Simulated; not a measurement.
**Single-point calculation of Cd₃Ge**

The run: single-point calculation of Cd₃Ge (Pm-3m, 8 atoms in the cell). Method and program: DFT, PBE, dispersion d3bjatm, plane waves, PAW, no spin polarisation.

The structure derives from a Materials Project entry. Figures and captions count atoms from 1; the log counts them from 0 in places.

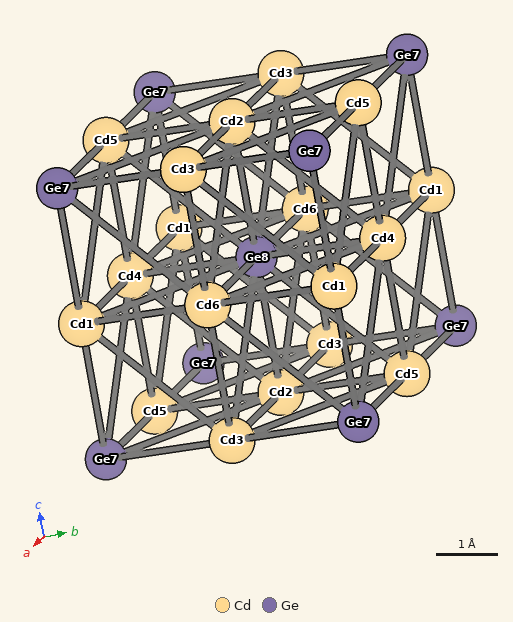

Figure 1. The structure as given in the input (ball-and-stick view of the cell of the calculation, seen slightly off an axis; atoms are numbered from 1 in the order of the input).

## Key numbers

- outcome: converged
- space group (tolerance 0.01 Å): Pm-3m (221)
- electrons treated: 148
- free energy: −58118.7417 eV
- Fermi energy: 12.781 eV
- gap on the k-point mesh: none (metallic)
- pressure: −2.63 GPa
- largest force (length of the vector): under 0.001 eV/Å
- hardware: 1 thread of Intel Xeon (Sapphire Rapids), 32 GiB of memory available, shared host
- wall time: 13 s
- peak memory: 0.68 GiB

## Remarks

Settings chosen away from the usual ones: scf.occupations.width removed; scf.occupations.method set to tetrahedron (from gaussian); hamiltonian.dispersion set to d3bjatm. Warnings of the run: forces and stress from tetrahedron occupations may miss the slope of the energy.

## The input
```yaml
crystal:
  lattice:
    - [-4.456893753, 4.456893753, 0.0]
    - [0.0, 4.456893753, -4.456893753]
    - [-4.456893753, 0.0, -4.456893753]
  atoms:
    - { symbol: Cd, position: [0.0, 0.0, 0.5] }
    - { symbol: Cd, position: [0.5, 0.5, 0.0] }
    - { symbol: Cd, position: [0.0, 0.5, 0.0] }
    - { symbol: Cd, position: [0.5, 0.0, 0.5] }
    - { symbol: Cd, position: [0.5, 0.0, 0.0] }
    - { symbol: Cd, position: [0.0, 0.5, 0.5] }
    - { symbol: Ge, position: [0.0, 0.0, 0.0] }
    - { symbol: Ge, position: [0.5, 0.5, 0.5] }
basis:
  ecutwfc: 420
kpoints:
  mp_grid: { grid: [8, 8, 8] }
hamiltonian:
  xc: pbe
  dispersion: d3bjatm
scf:
  occupations: { method: tetrahedron }
output:
  forces: true
  eigenvalues: true
  stress: true
```

Launch command:
```bash
dft run input.yaml --threads 1 --pin off --max-ram 2560MiB --backend cpu --events-out ev --progress --plain --runs-dir out
```

## Log
```
Warning: output.forces, output.stress, relax.cell or npt_langevin: where a Kohn–Sham band that disperses or a degenerate level is filled in part under the method tetrahedron, the forces or the stress that this run publishes need not agree with its energy (scf.occupations.method in the input reference, under Limitations); prefer a smearing scheme for the forces or the stress
Engine: dft, x86_64-unknown-linux-gnu
Pseudopotentials: kind: paw
Pseudopotential: Cd, paw, valence charge 20, recommended cutoff 420 eV (normal), Cd.paw
Pseudopotential: Ge, paw, valence charge 14, recommended cutoff 420 eV (normal), Ge.paw
Functional definition: PBE
  parameter kappa = 0.804
  parameter beta = 0.06672455060314922
  exchange = pbe_x(kappa = kappa, mu = beta*pi^2/3)
  correlation = pbe_c(beta = beta)
Crystal: 8 atoms, lattice volume = 177.063 Å³
Basis set: ecut = 420 eV, 3479 PW (Γ), exchange–correlation on 90×90×90 points (8 copies of the dense FFT grid, shifted against one another)
Bands: 89, of which v1, the nominal top of the filled ones, is band 74 counted from 1 (73 counted from 0)
Symmetry: 96 space group operations
Space group: Pm-3m (ITA 221), of the structure as read, at distance tolerance 5.6e-5 Å
k-points: 29 of 512
Non-local potential: Cd, projectors of the file, l = 0: 3, l = 1: 2, l = 2: 2, l = 3: 1
Non-local potential: Ge, projectors of the file, l = 0: 2, l = 1: 2, l = 2: 3, l = 3: 1
PAW form: soft (Blöchl's): semilocal exchange-correlation on the pseudo side does not see the compensation charge
PAW one-centre angular grid: Cd, 590 points (default); XC on 64 Gauss nodes
PAW one-centre angular grid: Ge, 590 points (default); XC on 64 Gauss nodes
Initial density: superposition of atomic densities (neutral atoms: chi_scale 0, normalization atom), corrected by the library's trained network
Initial wavefunctions: pseudopotential atomic-orbital guess
Functional: x = pbe(κ = 0.804, μ = 0.2195149727645171), c = pbe(β = 0.06672455060314922)
SCF iter   1: F=—  HF=-58118.740287 eV  |F-HF|=—  |Δ(HF+E_count)|=         —  Δρ=5.96e-4  dr2=5.11e-4  ethr=1.77e-3  ⟨swp⟩=6.0  Hψ=8548  notcnv=0  defer=10
preconditioner: auto → Kerker (q_TF=auto, 2.648 Å⁻¹)  [metal: no gap  n_scr=58 (ndim 8)  ℏωp=27.9 eV  f_vac=0.000]
SCF iter   2: F=—  HF=-58118.741499 eV  |F-HF|=—  |Δ(HF+E_count)|=   1.21e-3  Δρ=3.87e-4  dr2=2.54e-4  ethr=3.45e-7  ⟨swp⟩=3.0  Hψ=5609  notcnv=0  defer=220
SCF iter   3: F=—  HF=-58118.741571 eV  |F-HF|=—  |Δ(HF+E_count)|=   7.29e-5  Δρ=6.81e-5  dr2=1.46e-5  ethr=1.72e-7  ⟨swp⟩=2.0  Hψ=3737  notcnv=0  defer=220
SCF iter   4: F=—  HF=-58118.741681 eV  |F-HF|=—  |Δ(HF+E_count)|=   1.10e-4  Δρ=3.80e-5  dr2=4.82e-6  ethr=9.84e-9  ⟨swp⟩=2.0  Hψ=4026  notcnv=0  defer=220
SCF iter   5: F=—  HF=-58118.741696 eV  |F-HF|=—  |Δ(HF+E_count)|=   1.43e-5  Δρ=1.41e-5  dr2=5.09e-7  ethr=3.26e-9  ⟨swp⟩=2.3  Hψ=4035  notcnv=0  defer=220
SCF iter   6: F=-58118.741698 eV  HF=-58118.741698 eV  |F-HF|=6.45e-9  |Δ(HF+E_count)|=   2.38e-6  Δρ=5.77e-6  dr2=6.33e-8  ethr=6.76e-11  ⟨swp⟩=6.3  Hψ=9329  notcnv=0
SCF 1 converged in 6 iterations: F = -58118.741698 eV  dr2 = 6.33e-8
  greatest PAW one-centre occupation: 1.000 electrons in one spin orbital (limit 2), on the Cd atom at site 1 (counted from 0), in its partial waves of l = 0
```

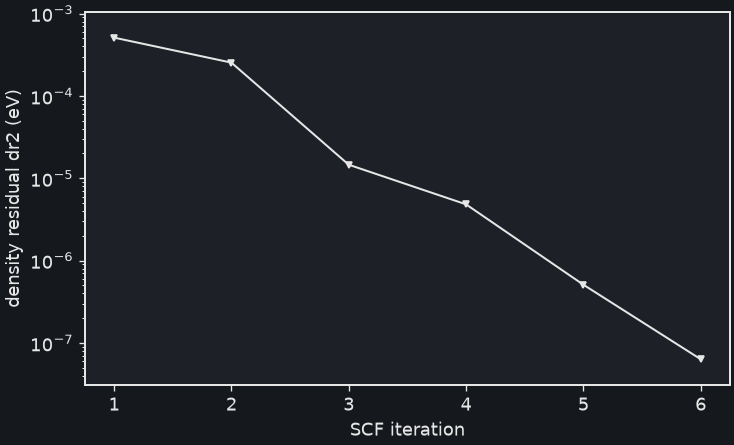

Figure 2. Convergence of the self-consistent field: density residual dr2 against the SCF iteration. The residual falls at every step.

```
SCF converged after 6 iterations
Stability not checked: this state was not tested for a lower state beside it, because cold or Methfessel-Paxton smearing, or corrected tetrahedra, fill the levels in a way that the test cannot read (fill_not_monotonic; see scf.lower_state_search)
Free energy (F): -58118.741698 eV
Harris-Foulkes:  -58118.741698 eV  (|F-HF|=6.45e-9)
Internal energy: -58118.741468 eV  (E = F + TS)
E sigma→0 (E₀):  -58118.741698 eV
Entropy (-TS):   -0.000229 eV (-0.029 meV/atom)
Fermi energy:    12.780667 eV
--- Per-component energies (eV) ---
  E_band       = -2737.603637
  E_kinetic    = 3246.625057
  E_local      = -22639.504071  (includes V_loc(G=0)·N_el)
  E_nonlocal   = 1022.676516
  E_hartree    = 10467.563886
  E_xc         = -1212.086103
  E_vxc        = -1459.418973  (∫ρ·V_xc dr)
  E_paw        = -28525.258159  (= ΣΔE_a)
  E_vpaw       = -3843.105659  (= ΣTr[D̂ρ^β])
  E_aug_tail   = 0.000819  (compensation charges beyond the density's cutoff)
  E_ewald      = -20475.818391
  E_disp       = -2.941023  (pairwise vdW)
  E_smearing   = -0.000229  (= −TS)
  E_closure    = -0.000000  (closes the sum)
  Σ components = -58118.741698   (vs F -58118.741698, Δ=0.00e0)
--- Forces (eV/Å), atoms counted from 1 ---
  atom   1  Cd    -0.00000000    -0.00000000    -0.00000000
  atom   2  Cd    -0.00000000    -0.00000000    -0.00000000
  atom   3  Cd    -0.00000000     0.00000000    -0.00000000
  atom   4  Cd    -0.00000000    -0.00000000     0.00000000
  atom   5  Cd    -0.00000000     0.00000000     0.00000000
  atom   6  Cd    -0.00000000     0.00000000    -0.00000000
  atom   7  Ge    -0.00000000    -0.00000000     0.00000000
  atom   8  Ge    -0.00000000    -0.00000000    -0.00000000
  max |Σ_I F_I| component: 1.18e-27 eV/Å
--- Stress (GPa, compression-positive) ---
       -2.629366       0.000000       0.000000
        0.000000      -2.629366      -0.000000
        0.000000       0.000000      -2.629366
  P = ⅓ Tr σ = -2.6294 GPa (-26.294 kbar)
--- Band table (eV; the first three rows and the last of 29) ---
  k-point 0: bands = ["-90.0491", "-90.0475", "-90.0475", "-90.0475", "-90.0467", "-90.0467", "-51.1302", "-51.1175", "-51.1175", "-51.1175", "-51.1031", "-51.1031", "-51.1031", "-51.1031", "-51.1031", "-51.0927", "-51.0927", "-51.0927", "-51.0898", "-51.0898", "-51.0898", "-51.0850", "-51.0850", "-51.0850", "-11.7801", "-11.7801", "-11.7801", "-11.7795", "-11.7795", "-11.7793", "-11.7793", "-11.7793", "-11.7769", "-11.7769", "2.5921", "2.7823", "3.3579", "3.4067", "3.4067", "3.4067", "3.5294", "3.5294", "3.5294", "3.6667", "3.6667", "3.8158", "3.8158", "3.8158", "4.1657", "4.1657", "4.1657", "4.1978", "4.1978", "4.1978", "4.2841", "4.2841", "4.3835", "4.3835", "4.5958", "4.6075", "4.6075", "4.6075", "4.6936", "4.6936", "4.6936", "6.5151", "9.5476", "9.5476", "9.5476", "9.7127", "10.6064", "10.9859", "10.9859", "10.9859", "11.1487", "11.1487", "11.1487", "13.7562", "13.7562", "17.1634", "17.1634", "17.1634", "19.6827", "19.6827", "19.6827", "20.7061", "20.7061", "20.7061", "21.6182"]
  k-point 1: bands = ["-90.0490", "-90.0476", "-90.0475", "-90.0475", "-90.0467", "-90.0467", "-51.1295", "-51.1178", "-51.1169", "-51.1169", "-51.1035", "-51.1035", "-51.1027", "-51.1026", "-51.1026", "-51.0930", "-51.0930", "-51.0924", "-51.0905", "-51.0899", "-51.0899", "-51.0854", "-51.0854", "-51.0853", "-11.7801", "-11.7801", "-11.7801", "-11.7794", "-11.7794", "-11.7793", "-11.7793", "-11.7793", "-11.7770", "-11.7770", "2.6599", "2.8207", "3.3935", "3.4228", "3.4302", "3.4302", "3.5270", "3.5603", "3.5603", "3.6825", "3.6825", "3.8139", "3.8139", "3.8441", "4.1384", "4.1547", "4.1676", "4.1676", "4.2022", "4.2022", "4.2722", "4.2722", "4.3725", "4.3725", "4.5645", "4.5645", "4.5742", "4.6092", "4.6552", "4.6552", "4.6786", "6.3158", "9.1837", "9.2619", "9.5225", "9.5225", "10.3918", "10.7807", "10.7807", "11.3681", "11.3681", "11.6199", "12.2818", "14.0976", "14.0976", "16.6281", "17.1544", "17.1544", "19.0388", "19.0388", "19.8221", "20.1557", "20.4953", "20.4953", "21.8717"]
  k-point 2: bands = ["-90.0489", "-90.0477", "-90.0474", "-90.0474", "-90.0468", "-90.0468", "-51.1276", "-51.1187", "-51.1150", "-51.1150", "-51.1047", "-51.1047", "-51.1018", "-51.1014", "-51.1014", "-51.0938", "-51.0938", "-51.0924", "-51.0916", "-51.0898", "-51.0898", "-51.0863", "-51.0863", "-51.0861", "-11.7799", "-11.7799", "-11.7799", "-11.7794", "-11.7794", "-11.7793", "-11.7791", "-11.7791", "-11.7772", "-11.7772", "2.8430", "2.9274", "3.4233", "3.4934", "3.4934", "3.5199", "3.5340", "3.6354", "3.6354", "3.7310", "3.7310", "3.8169", "3.8169", "3.9257", "4.0310", "4.0874", "4.1738", "4.1738", "4.2168", "4.2168", "4.2361", "4.2361", "4.3411", "4.3411", "4.4564", "4.4564", "4.4943", "4.5494", "4.5494", "4.6140", "4.6565", "5.8131", "8.5052", "8.6554", "9.5032", "9.5032", "10.3749", "10.3749", "10.9600", "11.9561", "11.9561", "12.7661", "13.9557", "14.7972", "14.7972", "15.5102", "16.8209", "16.8209", "18.5583", "18.5583", "18.8814", "19.8730", "19.8730", "20.2313", "21.9779"]
  k-point 28: bands = ["-90.0481", "-90.0481", "-90.0475", "-90.0475", "-90.0469", "-90.0469", "-51.1191", "-51.1191", "-51.1136", "-51.1136", "-51.1068", "-51.1068", "-51.1005", "-51.1005", "-51.0940", "-51.0940", "-51.0940", "-51.0940", "-51.0924", "-51.0924", "-51.0923", "-51.0923", "-51.0876", "-51.0876", "-11.7797", "-11.7797", "-11.7793", "-11.7793", "-11.7793", "-11.7793", "-11.7788", "-11.7788", "-11.7773", "-11.7773", "3.4162", "3.4162", "3.5953", "3.5953", "3.6618", "3.6618", "3.7708", "3.7708", "3.7912", "3.7912", "3.8579", "3.8579", "3.9226", "3.9226", "4.0036", "4.0036", "4.0218", "4.0218", "4.0328", "4.0328", "4.1235", "4.1235", "4.2668", "4.2668", "4.2675", "4.2675", "4.3590", "4.3590", "4.5134", "4.5134", "4.9367", "4.9367", "6.7665", "6.7665", "9.5809", "9.5809", "11.0857", "11.0857", "13.2457", "13.2457", "13.5557", "13.5557", "15.1614", "15.1614", "15.3080", "15.3080", "17.2137", "17.2137", "18.1635", "18.1635", "18.5315", "18.5315", "18.8487", "18.8487", "19.5141"]
```
